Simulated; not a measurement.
# Two runs on FeCo

System: FeCo (Pm-3m, 2 atoms in the cell).
Method of run A: DFT PBE, scalar-relativistic, plane waves, PAW, PAW set soft_1, no spin polarisation.

The structure derives from an entry of the Crystallography Open Database. Text and figures count atoms from 1; the logs count them from 0 in places.

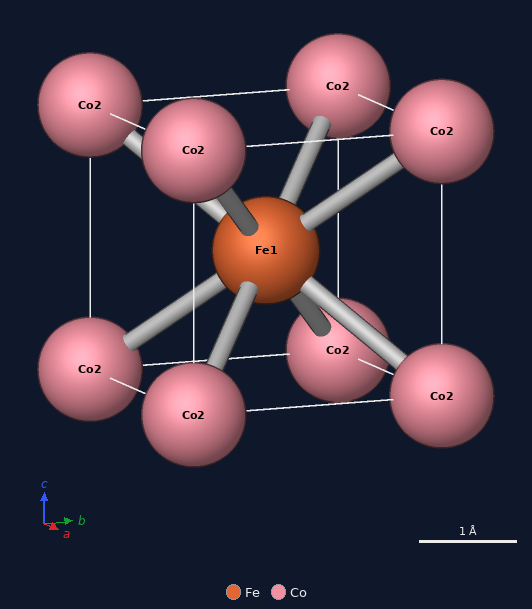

**Figure 1.** The structure (ball-and-stick view of the cell of the calculation, seen slightly off an axis; atoms are numbered from 1 in the order of the input). An atom can appear more than once, as a periodic image. Near neighbours in the periodic cell (some may lie outside the picture): Fe has 8 Co at 2.41 Å; Co has 8 Fe at 2.41 Å.

## Input, run A
```yaml
crystal:
  lattice:
    - [2.7863279072, 0.0, 0.0]
    - [0.0, 2.7863279072, 0.0]
    - [0.0, 0.0, 2.7863279072]
  atoms:
    - { symbol: Fe, position: [0.5, 0.5, 0.5] }
    - { symbol: Co, position: [0.0, 0.0, 0.0] }
basis:
  ecutwfc: 520.0
kpoints:
  mp_grid: { grid: [18, 18, 18] }
hamiltonian:
  xc: pbe
  pseudopotentials: { kind: paw, paw: { folder: soft_1 } }
scf:
  occupations: { method: gaussian, width: 0.15 }
  lower_state_search: "off"
output:
  forces: true
  stress: true
  eigenvalues: true
```

Launched with:
```bash
dft run input.yaml --threads 2 --pin off --max-ram 4096MiB --backend cpu --events-out ev --progress --plain --runs-dir out
```

Hardware: 2 threads of Arm Neoverse N1, 98 GiB of memory available, shared host.

## Output, shortened to warnings, some set-up lines, iterations and results (run A)
```
Basis set: ecut = 520 eV, 587 PW (Γ), exchange–correlation on 48×48×48 points (8 copies of the dense FFT grid, shifted against one another)
Symmetry: 48 space group operations
k-points: 220 of 5832
Initial density: superposition of atomic densities (chi_scale 0.1, normalization cell, long waves kept (reshape's long-wave potential 0.00 eV rms))
[...]
SCF iter   1: F=—  HF=-9605.851070 eV  |F-HF|=—  |Δ(HF+E_count)|=         —  Δρ=7.30e-2  dr2=8.40e-1  ethr=3.10e-3  ⟨swp⟩=4.8  Hψ=17320  notcnv=0
SCF iter   2: F=—  HF=-9605.771674 eV  |F-HF|=—  |Δ(HF+E_count)|=   7.94e-2  Δρ=8.13e-2  dr2=1.24e0  ethr=2.54e-3  ⟨swp⟩=2.0  Hψ=7154  notcnv=0
SCF iter   3: F=—  HF=-9605.724707 eV  |F-HF|=—  |Δ(HF+E_count)|=   4.70e-2  Δρ=2.07e-2  dr2=6.18e-2  ethr=2.54e-3  ⟨swp⟩=2.0  Hψ=5440  notcnv=0  defer=1
SCF iter   4: F=—  HF=-9605.721572 eV  |F-HF|=—  |Δ(HF+E_count)|=   3.14e-3  Δρ=2.11e-3  dr2=6.09e-4  ethr=1.87e-4  ⟨swp⟩=2.0  Hψ=7084  notcnv=0  defer=2
SCF iter   5: F=—  HF=-9605.721565 eV  |F-HF|=—  |Δ(HF+E_count)|=   6.74e-6  Δρ=6.64e-4  dr2=5.80e-5  ethr=1.85e-6  ⟨swp⟩=2.0  Hψ=8525  notcnv=0  defer=2
SCF iter   6: F=—  HF=-9605.721566 eV  |F-HF|=—  |Δ(HF+E_count)|=   8.47e-7  Δρ=5.95e-5  dr2=5.33e-7  ethr=1.76e-7  ⟨swp⟩=2.1  Hψ=6366  notcnv=0  defer=2
SCF iter   7: F=-9605.721566 eV  HF=-9605.721566 eV  |F-HF|=5.09e-10  |Δ(HF+E_count)|=   7.58e-8  Δρ=2.54e-6  dr2=5.71e-10  ethr=3.03e-10  ⟨swp⟩=6.0  Hψ=21338  notcnv=0
SCF 1 converged in 7 iterations: F = -9605.721566 eV  dr2 = 5.71e-10
SCF converged after 7 iterations
Free energy (F): -9605.721566 eV
Harris-Foulkes:  -9605.721566 eV  (|F-HF|=5.09e-10)
Internal energy: -9605.637017 eV  (E = F + TS)
E sigma→0 (E₀):  -9605.679291 eV
Entropy (-TS):   -0.084549 eV (-42.274 meV/atom)
Fermi energy:    19.099630 eV
--- Per-component energies (eV) ---
  E_band       = -439.499400
  E_kinetic    = 624.382190
  E_local      = -4702.152421  (includes V_loc(G=0)·N_el)
  E_nonlocal   = 722.853778
  E_hartree    = 2027.981841
  E_xc         = -203.457333
  E_vxc        = -261.666685  (∫ρ·V_xc dr)
  E_paw        = -2952.291198  (= ΣΔE_a)
  E_vpaw       = -878.877328  (= ΣTr[D̂ρ^β])
  E_aug_tail   = -0.000954  (compensation charges beyond the density's cutoff)
  E_ewald      = -5122.952918
  E_smearing   = -0.084549  (= −TS)
  E_closure    = 0.000000  (closes the sum)
  Σ components = -9605.721566   (vs F -9605.721566, Δ=0.00e0)
--- Forces (eV/Å), atoms counted from 1 ---
  atom   1  Fe     0.00000000    -0.00000000     0.00000000
  atom   2  Co    -0.00000000     0.00000000     0.00000000
  max |Σ_I F_I| component: 3.35e-29 eV/Å
--- Stress (GPa, compression-positive) ---
       -6.388327       0.000000       0.000000
        0.000000      -6.388327       0.000000
        0.000000       0.000000      -6.388327
  P = ⅓ Tr σ = -6.3883 GPa (-63.883 kbar)
```

The input of run B differs as follows (lines with − go, lines with + come):
```diff
-    - [2.7863279072, 0.0, 0.0]
-    - [0.0, 2.7863279072, 0.0]
-    - [0.0, 0.0, 2.7863279072]
+    - [2.6623959418, 0.0, 0.0]
+    - [0.0, 2.6623959418, 0.0]
+    - [0.0, 0.0, 2.6623959418]
```

Predict how the results change.

With the same functional and potentials, run B lies 104.3 meV per atom higher. The pressure goes from −6.39 to 35.79 GPa. The volume per atom goes from 10.82 to 9.44 Å³. The number of SCF iterations is the same. The plane waves at Γ go from 587 to 485.

## Output, shortened to warnings, some set-up lines, iterations and results (run B)
```
Basis set: ecut = 520 eV, 485 PW (Γ), exchange–correlation on 40×40×40 points (8 copies of the dense FFT grid, shifted against one another)
Symmetry: 48 space group operations
k-points: 220 of 5832
Initial density: superposition of atomic densities (chi_scale 0.1, normalization cell, long waves kept (reshape's long-wave potential 0.00 eV rms))
[...]
SCF iter   1: F=—  HF=-9605.702070 eV  |F-HF|=—  |Δ(HF+E_count)|=         —  Δρ=8.12e-2  dr2=8.40e-1  ethr=3.10e-3  ⟨swp⟩=4.8  Hψ=17297  notcnv=0
SCF iter   2: F=—  HF=-9605.555522 eV  |F-HF|=—  |Δ(HF+E_count)|=   1.47e-1  Δρ=7.24e-2  dr2=8.03e-1  ethr=2.55e-3  ⟨swp⟩=2.0  Hψ=7185  notcnv=0  defer=4
SCF iter   3: F=—  HF=-9605.514446 eV  |F-HF|=—  |Δ(HF+E_count)|=   4.11e-2  Δρ=1.98e-2  dr2=4.49e-2  ethr=2.43e-3  ⟨swp⟩=2.0  Hψ=5537  notcnv=0  defer=5
SCF iter   4: F=—  HF=-9605.512579 eV  |F-HF|=—  |Δ(HF+E_count)|=   1.87e-3  Δρ=1.45e-3  dr2=1.87e-4  ethr=1.36e-4  ⟨swp⟩=2.6  Hψ=7891  notcnv=0  defer=6
SCF iter   5: F=—  HF=-9605.512830 eV  |F-HF|=—  |Δ(HF+E_count)|=   2.51e-4  Δρ=8.20e-4  dr2=7.44e-5  ethr=5.67e-7  ⟨swp⟩=2.0  Hψ=8447  notcnv=0  defer=6
SCF iter   6: F=—  HF=-9605.512954 eV  |F-HF|=—  |Δ(HF+E_count)|=   1.24e-4  Δρ=5.02e-5  dr2=3.62e-7  ethr=2.25e-7  ⟨swp⟩=2.3  Hψ=7172  notcnv=0  defer=7
SCF iter   7: F=-9605.512954 eV  HF=-9605.512954 eV  |F-HF|=8.80e-10  |Δ(HF+E_count)|=   2.15e-8  Δρ=4.12e-6  dr2=8.01e-10  ethr=3.03e-10  ⟨swp⟩=5.8  Hψ=20913  notcnv=0
SCF 1 converged in 7 iterations: F = -9605.512954 eV  dr2 = 8.01e-10
SCF converged after 7 iterations
Free energy (F): -9605.512954 eV
Harris-Foulkes:  -9605.512954 eV  (|F-HF|=8.80e-10)
Internal energy: -9605.441884 eV  (E = F + TS)
E sigma→0 (E₀):  -9605.477419 eV
Entropy (-TS):   -0.071070 eV (-35.535 meV/atom)
Fermi energy:    22.524420 eV
--- Per-component energies (eV) ---
  E_band       = -336.630084
  E_kinetic    = 632.302083
  E_local      = -4334.993943  (includes V_loc(G=0)·N_el)
  E_nonlocal   = 724.441074
  E_hartree    = 1894.127618
  E_xc         = -206.505556
  E_vxc        = -265.815020  (∫ρ·V_xc dr)
  E_paw        = -2953.390906  (= ΣΔE_a)
  E_vpaw       = -880.818425  (= ΣTr[D̂ρ^β])
  E_aug_tail   = -0.000815  (compensation charges beyond the density's cutoff)
  E_ewald      = -5361.421440
  E_smearing   = -0.071070  (= −TS)
  E_closure    = 0.000000  (closes the sum)
  Σ components = -9605.512954   (vs F -9605.512954, Δ=0.00e0)
--- Forces (eV/Å), atoms counted from 1 ---
  atom   1  Fe     0.00000000     0.00000000    -0.00000000
  atom   2  Co    -0.00000000     0.00000000    -0.00000000
  max |Σ_I F_I| component: 5.67e-29 eV/Å
--- Stress (GPa, compression-positive) ---
       35.794728       0.000000       0.000000
       -0.000000      35.794728       0.000000
        0.000000       0.000000      35.794728
  P = ⅓ Tr σ = 35.7947 GPa (357.947 kbar)
```

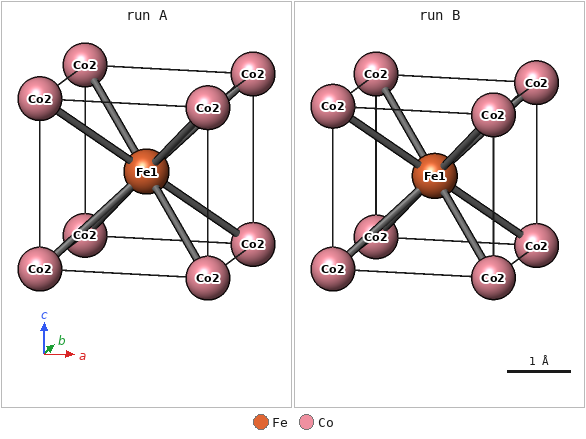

**Figure 2.** The two input geometries at one scale (ball-and-stick view of the cell of the calculation, seen slightly off an axis). No atom moves by more than 0.005 Å relative to the cell. The drawn cell changes as follows: a = b = c 2.786 → 2.662 Å (−4.4 %); the volume changes by −12.8 %. Among the contacts that change: Fe1–Co2 2.413 → 2.306 Å.

## The two runs side by side

| quantity | run A | run B |
| --- | --- | --- |
| outcome | converged | converged |
| free energy per atom (eV) | −4802.8608 | −4802.7565 |
| energy per atom, smearing taken to zero (eV) | −4802.8396 | −4802.7387 |
| gap on the mesh (eV) | 0.00 | 0.00 |
| pressure (GPa) | −6.39 | 35.79 |
| volume per atom (Å³) | 10.82 | 9.44 |
| largest force (eV/Å) | 0.000 | 0.000 |
| SCF iterations | 7 | 7 |
| irreducible k-points | 220 | 220 |
| plane waves at Γ | 587 | 485 |
| wall time (shared host) | 6.8 s | 5.5 s |

For both runs: The run has no spin polarisation, so a magnetic state may lie lower. For run A: The cell is under a tension of 6.4 GPa at this level, so it is not at its equilibrium volume. For run B: The cell is under a pressure of 36 GPa at this level, so it is not at its equilibrium volume.
